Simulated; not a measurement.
# Where B_N puts its levels in the gap of Si3N4 (P6_3/m), part 2 of 2

Wanted: the transition levels of a substitutional impurity in Si3N4 (P6_3/m), from a cell of 126 host atoms with 1 N taken out and 1 B put in.

Place-levels on PBEsol runs: charge-transition levels and formation energies with image-charge correction and potential alignment at the atomic sites; PAW set soft_1.

So far: The structure; The runs of each charge state.

## Step 3: place-levels, PBEsol

A charged cell interacts with its images and the background, and its potential has another zero than the host's. place-levels removes the first by a point-charge model, screened by the static dielectric constant since the ions have relaxed around the charge, and the second by comparing potentials at atoms far from the defect.

The host is a run of the defect-free crystal in the same cutoffs, grids and k-points, so that basis and sampling errors cancel in part in the differences. Its band edges come from a run of the primitive cell that searches the zone for them. The host is run in a cell of 42 atoms on a matching mesh. Chemical potentials are energies per atom of N (N2 molecule) and B (alpha-rhombohedral (B12)), run with the same functional and cutoff.

levels.point.yaml

```yaml
host:
  run: host.point.run
  levels_from: { run: edges.point.run }
states: [qm2.point.run, qm1_M1.point.run, q0.point.run, q0_M2.point.run, qp1_M1.point.run, qp1_M3.point.run]
geometry_from:
  qm2.point.run: qm2.relax.run
  qm1_M1.point.run: qm1_M1.relax.run
  q0.point.run: q0.relax.run
  q0_M2.point.run: q0_M2.relax.run
  qp1_M1.point.run: qp1_M1.relax.run
  qp1_M3.point.run: qp1_M3.relax.run
  host.point.run: host.relax.run
chemical_potentials:
  "N":
    energy: -378.476431
    dataset: "<sha256 of the dataset>"
  B:
    energy: -152.669504
    dataset: <sha256 of the dataset>
epsilon: [4.29, 4.29, 4.37]
static_epsilon: [8.29, 8.29, 8.25]
vertical:
  - { from: qm2.point.run, to: qm2.point_neutral.run }
  - { from: qm1_M1.point.run, to: qm1_M1.point_neutral.run }
  - { from: qp1_M1.point.run, to: qp1_M1.point_neutral.run }
  - { from: qp1_M3.point.run, to: qp1_M3.point_neutral.run }
```

Started as:

```bash
$ dft place-levels levels.point.yaml -- --threads 4 --pin off --max-ram 15073MiB
```

Output:

```text
[... repeated set-up lines and file paths are left out, and long positions are rounded to six places ...]
(+1/0) 0.000 eV above the valence edge (-0.264 eV without the band-filling correction), 4.186 eV under the conduction edge
(0/-1) 1.754 eV above the valence edge, 2.433 eV under the conduction edge
(-1/-2) 2.563 eV above the valence edge, 1.623 eV under the conduction edge
formation energy of charge +1: +5.284 eV with the Fermi level at the valence edge
formation energy of charge 0: +5.284 eV with the Fermi level at the valence edge
formation energy of charge -1: +7.038 eV with the Fermi level at the valence edge
formation energy of charge -2: +9.602 eV with the Fermi level at the valence edge
vertical -2 to 0: no energy, since no alignment is typed
  the change from vertical[0].from (qm2.point.run) to vertical[0].to (qm2.point_neutral.run): by its potential at epsilon [4.29, 4.29, 4.37] it stands at 0.478 0.480 0.583, with an rms radius of about 3.8 Å (2.6 2.2 1.7 Å across the planes of the cell's [...]
vertical -1 to 0: no energy, since no alignment is typed
  the change from vertical[1].from (qm1_M1.point.run) to vertical[1].to (qm1_M1.point_neutral.run): by its potential at epsilon [4.29, 4.29, 4.37] it stands at 0.558 0.474 0.583, with an rms radius of about 2.2 Å (1.4 1.3 1.0 Å across the planes of the cell's [...]
vertical +1 to 0: no energy, since no alignment is typed
  the change from vertical[2].from (qp1_M1.point.run) to vertical[2].to (qp1_M1.point_neutral.run): by its potential at epsilon [4.29, 4.29, 4.37] it stands at 0.612 0.567 0.609, with an rms radius of about 4.5 Å (2.4 2.6 2.9 Å across the planes of the cell's [...]
vertical +1 to 0: no energy, since no alignment is typed
  the change from vertical[3].from (qp1_M3.point.run) to vertical[3].to (qp1_M3.point_neutral.run): by its potential at epsilon [4.29, 4.29, 4.37] it stands at 0.602 0.591 0.580, with an rms radius of about 5.2 Å (2.4 3.4 3.2 Å across the planes of the cell's [...]
  edges by pbesol of host.levels_from (edges.point.run), its mesh sampled to repeats of 26.19 Å (the valence edge +0.130 eV and the conduction edge -0.336 eV from those of the host's own run), gap 4.186 eV; the host is sampled to repeats of 26.41 Å
  the defect's cells are sampled to repeats of 26.41 Å, like sampling
  charge +1: -60741.1555 eV with its correction of +0.157 eV, at epsilon [8.29, 8.29, 8.25], aligned at sites: -0.0608 eV, mean over 93 atomic sites at or beyond 4.37 Å from the defect at [0.5764, 0.4532, 0.5833], with -0.002155 for the charge's moments and [...]
  states[4] (qp1_M1.point.run): levels filled in part (TS 0.002 eV): its energy is of no whole electron's
  charge 0: +0.000 eV for its dipole among its images, +0.000 omitted
  charge -1: -60723.4219 eV with its correction of +0.192 eV, at epsilon [8.29, 8.29, 8.25], aligned at sites: +0.0261 eV, mean over 93 atomic sites at or beyond 4.37 Å from the defect at [0.5764, 0.4532, 0.5833], with +0.013103 for the charge's moments and [...]
  charge -2: -60712.7365 eV with its correction of +0.767 eV, at epsilon [8.29, 8.29, 8.25], aligned at sites: +0.0529 eV, mean over 93 atomic sites at or beyond 4.37 Å from the defect at [0.5764, 0.4532, 0.5833], with -0.019323 for the charge's moments and [...]
  charge +1: states[5] (qp1_M3.point.run) stands 1.370 eV higher, with a moment of 3.00 μB against 1.00
  charge 0: states[3] (q0_M2.point.run) stands 1.372 eV higher, with a moment of 2.00 μB against 0.00
  of states[4] (qp1_M1.point.run): it parts from the run at its places by a charge that spreads by about 2.9 Å along one vector (1.5 Å or more is wide), by its potential at epsilon [4.29, 4.29, 4.37], taken for that of held ions (one typed too small widens [...]
  of states[2] (q0.point.run): its displacements don't fall off away from the defect: farther atoms stand 0.013 Å off the host's places. [...]
  of states[1] (qm1_M1.point.run): stability_check_not_made
  of states[0] (qm2.point.run): it parts from the run at its places by a charge that spreads by about 2.6 Å along one vector (2 Å or more is wide), by its potential at epsilon [4.29, 4.29, 4.37], taken for that of held ions (one typed too small widens it), [...]
  of states[5] (qp1_M3.point.run): it parts from the run at its places by a charge that spreads by about 3.2 Å along one vector (1.5 Å or more is wide), by its potential at epsilon [4.29, 4.29, 4.37], taken for that of held ions (one typed too small widens [...]
  of states[3] (q0_M2.point.run): its moments are held at its close (magnetization.spin_locking), by a field of 0.533 eV a Bohr magneton, and its energy and levels are of the state that this holds: a run that lets them go can end lower; [...]
  of vertical[0].from (qm2.point.run): its displacements don't fall off away from the defect: farther atoms stand 0.019 Å off the host's places. [...]
  vertical[0].to (qm2.point_neutral.run): levels filled in part (TS 0.003 eV): its energy is of no whole electron's
  of vertical[0].to (qm2.point_neutral.run): its displacements don't fall off away from the defect: farther atoms stand 0.019 Å off the host's places. [...]
  of vertical[1].from (qm1_M1.point.run): stability_check_not_made
  vertical[2].from (qp1_M1.point.run): levels filled in part (TS 0.002 eV): its energy is of no whole electron's
  of vertical[2].from (qp1_M1.point.run): its moments are held at its close (magnetization.spin_locking), by a field of 0.007 eV a Bohr magneton, and its energy and levels are of the state that this holds: a run that lets them go can end lower; [...]
  of vertical[3].from (qp1_M3.point.run): its moments are held at its close (magnetization.spin_locking), by a field of 0.551 eV a Bohr magneton, and its energy and levels are of the state that this holds: a run that lets them go can end lower; [...]
```

Wall time 1 s (4 threads of Arm Neoverse V1, shared host).

Levels between the charges placed, in eV above the valence top:

|  | gap (eV) | (+1/0) | (0/−1) | (−1/−2) |
| --- | --- | --- | --- | --- |
| PBEsol | 4.19 | 0.00 | 1.75 | 2.56 |

Corrections by state:

| charge | moment (μB) | image terms and alignment (eV) | band filling (eV) | ε used | over the lowest of its charge, as the program ranks them, band filling apart (eV) |
| --- | --- | --- | --- | --- | --- |
| +1 | 1.0 | 0.157 | -0.264 | principal values (8.25, 8.29, 8.29) | 0.000 |
| 0 | 0.0 | 0.000 | - | - | 0.000 |
| −1 | 1.0 | 0.192 | - | principal values (8.25, 8.29, 8.29) | 0.000 |
| −2 | 0.0 | 0.767 | - | principal values (8.25, 8.29, 8.29) | 0.000 |
| +1 | 3.0 | 0.167 | - | principal values (8.25, 8.29, 8.29) | 1.370 |
| 0 | 2.0 | 0.000 | - | - | 1.372 |

The charged structures listed were also run neutral, and place-levels reads from each pair, by the potential or the spins, how wide the charge is by which they differ; that can be the carrier of either run.

| charge | rms radius (Å) | spread where it is widest against the cell (Å) | wide from (Å) | reading |
| --- | --- | --- | --- | --- |
| +1 | 4.5 | 2.85 | 1.51 | wide |
| −1 | 2.2 | 1.45 | 1.98 | narrow |
| −2 | 3.8 | 2.56 | 1.98 | wide |

The neutral runs of these pairs need not share the spin of the lowest neutral state, and very wide values only mean spread over the cell.

From the program's caveats on the states, each cut to its opening words:

- charge +1 (1 μB): it parts from the run at its places by a charge that spreads by about 2.9 Å along one vector (1.5 Å or more is wide), by its potential at epsilon [4.29, 4.29, [...]
- charge +1 (1 μB): a band-filling correction moves a carrier to the host's band edge, which changes its energy by -0.264 eV
- charge +1 (1 μB): its moments are held at its close (magnetization.spin_locking), by a field of 0.007 eV a Bohr magneton, and its energy and levels are of the state that this [...]
- charge 0: its displacements don't fall off away from the defect: farther atoms stand 0.013 Å off the host's places
- charge −1 (1 μB): flagged: stability check not made
- charge −2: it parts from the run at its places by a charge that spreads by about 2.6 Å along one vector (2 Å or more is wide), by its potential at epsilon [4.29, 4.29, [...]
- charge −2: its displacements don't fall off away from the defect: farther atoms stand 0.019 Å off the host's places
- charge +1 (3 μB): it parts from the run at its places by a charge that spreads by about 3.2 Å along one vector (1.5 Å or more is wide), by its potential at epsilon [4.29, 4.29, [...]
- charge +1 (3 μB): its moments are held at its close (magnetization.spin_locking), by a field of 0.551 eV a Bohr magneton, and its energy and levels are of the state that this [...]
- charge 0 (2 μB): its moments are held at its close (magnetization.spin_locking), by a field of 0.533 eV a Bohr magneton, and its energy and levels are of the state that this [...]

The host's formation energy from the elements is -1.218 eV per atom; it sets how far the chemical potentials can move.

Limit set by the element alone; other compounds of these elements are not counted. Chemical potentials from the elements' reference states: N 0.00 eV, Si -2.84 eV, B 0.00 eV. Formation energy by charge state (N-rich; gap 4.19 eV):

| charge | at valence top (eV) | at conduction bottom (eV) | correction included (eV) |
| --- | --- | --- | --- |
| +1 | 5.28 | 9.47 | -0.11 |
| 0 | 5.28 | 5.28 | 0.00 |
| −1 | 7.04 | 2.85 | 0.19 |
| −2 | 9.60 | 1.23 | 0.77 |

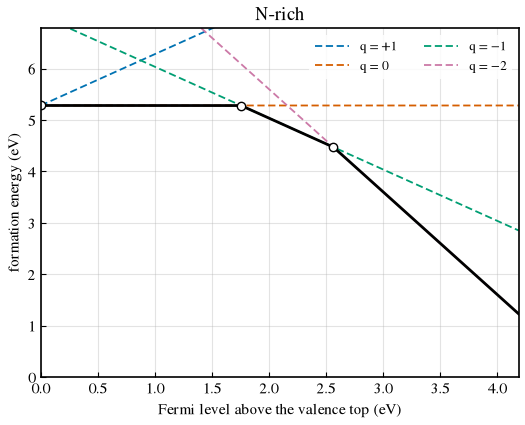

Formation energy against Fermi level; the thick line follows the lowest charge state and circles mark the transition levels.

Limit set by the element alone; other compounds of these elements are not counted. Chemical potentials from the elements' reference states: Si 0.00 eV, N -2.13 eV, B 0.00 eV. Formation energies (Si-rich), with the Fermi level at the valence top and at the conduction bottom (gap 4.19 eV):

| charge | at valence top (eV) | at conduction bottom (eV) | correction included (eV) |
| --- | --- | --- | --- |
| +1 | 3.15 | 7.34 | -0.11 |
| 0 | 3.15 | 3.15 | 0.00 |
| −1 | 4.91 | 0.72 | 0.19 |
| −2 | 7.47 | -0.90 | 0.77 |

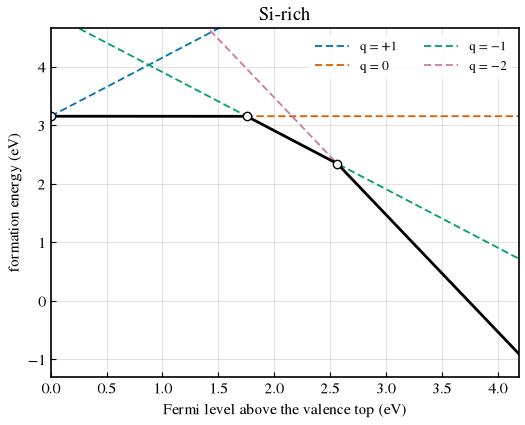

Formation energy against Fermi level; the thick line follows the lowest charge state and circles mark the transition levels.

## Step 4: The same at the relaxations' own k-points

The relaxations' own energies give the levels at their sampling, for comparison.

levels.relax_mesh.yaml

```yaml
host:
  run: host.relax.run
  levels_from: { run: edges.relax.run }
states: [qm2.relax.run, qm1_M1.relax.run, q0.relax.run, q0_M2.relax.run, qp1_M1.relax.run, qp1_M3.relax.run]
chemical_potentials:
  "N":
    energy: -378.476431
    dataset: "<sha256 of the dataset>"
  B:
    energy: -152.669504
    dataset: <sha256 of the dataset>
```

Started as:

```bash
$ dft place-levels levels.relax_mesh.yaml -- --threads 4 --pin off --max-ram 15073MiB
```

Output:

```text
[...]
(0/-1) 1.754 eV above the valence edge, 2.433 eV under the conduction edge
(-1/-2) 2.565 eV above the valence edge, 1.621 eV under the conduction edge
formation energy of charge +1: +5.285 eV with the Fermi level at the valence edge
formation energy of charge 0: +5.285 eV with the Fermi level at the valence edge
formation energy of charge -1: +7.039 eV with the Fermi level at the valence edge
formation energy of charge -2: +9.604 eV with the Fermi level at the valence edge
  edges by pbesol of host.levels_from (edges.relax.run), its mesh sampled to repeats of 26.19 Å (the valence edge +0.231 eV and the conduction edge -0.359 eV from those of the host's own run), gap 4.186 eV; the host is sampled to repeats of 15.83 Å
[... the lines on each state left out ...]
```

Run time: 0.35 s. Hardware: 4 threads.

Levels between neighbouring charges, in eV above the valence top:

|  | gap (eV) | (+1/0) | (0/−1) | (−1/−2) |
| --- | --- | --- | --- | --- |
| one point at (¼, ¼, ¼) | 4.19 | 0.00 | 1.75 | 2.57 |
| a 2×2×2 shifted mesh | 4.19 | 0.00 | 1.75 | 2.56 |

Going from one point at (¼, ¼, ¼) to a 2×2×2 shifted mesh moves the levels that carry no band-filling term by up to 0.00 eV and formation energies against the elements by up to 0.00 eV; band-filling terms, which differ between samplings, are in these energies.

## Step 5: Outcome

| Item | Value |
| --- | --- |
| gap of the host | 4.19 eV (PBEsol) |
| level (plus 1/0) | 0.00 eV above the valence top (-0.26 eV above the valence top without the band-filling term) |
| level (0/minus 1) | 1.75 eV above the valence top |
| level (minus 1/minus 2) | 2.56 eV above the valence top |
| lowest of the charges placed, just above the valence top (0.02 eV) | 0 |
| lowest of the charges placed, just below the conduction bottom (0.02 eV) | −2 |
| lowest formation energy at mid-gap of the charges run, N-rich | 4.94 eV |
| lowest formation energy at mid-gap of the charges run, Si-rich | 2.81 eV |

Of the charges placed (−2, −1, 0 and +1), the lowest changes at 1.75 eV (0/−1) and 2.56 eV (−1/−2) above the valence top, in a gap of 4.19 eV. Charges below −2 were not placed, so these runs say nothing of levels that involve them. States placed: +1 at 1 μB and 3 μB; 0 at 0 μB and 2 μB; −1 at 1 μB; −2 at 0 μB. Other spin states or structures, where not listed, weren't placed. The program finds carriers beyond a band edge of the host and adds a band-filling term at charge +1 (-0.26 eV); steps to such a charge show no bound level, and a defect level inside a band would be read the same way. B is taken at its element; compounds, which aren't counted here, bound the chemical potentials and would shift these formation energies. Going from one point at (¼, ¼, ¼) to a 2×2×2 shifted mesh moves the levels that carry no band-filling term by up to 0.00 eV and formation energies against the elements by up to 0.00 eV; band-filling terms, which differ between samplings, are in these energies. Keep in mind: the images are only 8.7 Å apart; PBEsol makes the gap too small and tends to spread out bound carriers; where a gas molecule sets a chemical potential or the host's formation energy, its binding is uncorrected; force components of up to 0.12 eV/Å remain in a run at the final settings.

[Logs are printed without paths, hosts, clocks, repeated set-up lines and the standing remarks that a program may print on its own settings, such as how far it seeks lower states.]

[Hosts, paths, dates, database ids (printed as entryN), source tags and the programs' standing remarks are cut or masked in the printed files.]

[Where a table of states has a column of steps, it counts the stored structures, which are thinned; the runs took as many ionic steps or more.]

[A defect's name tells the site on which it was built; relaxed atoms can leave that site.]

[For some hosts the program warned that the k-mesh of the response run may be too coarse for force constants and the static dielectric constant; such warnings are not shown here.]
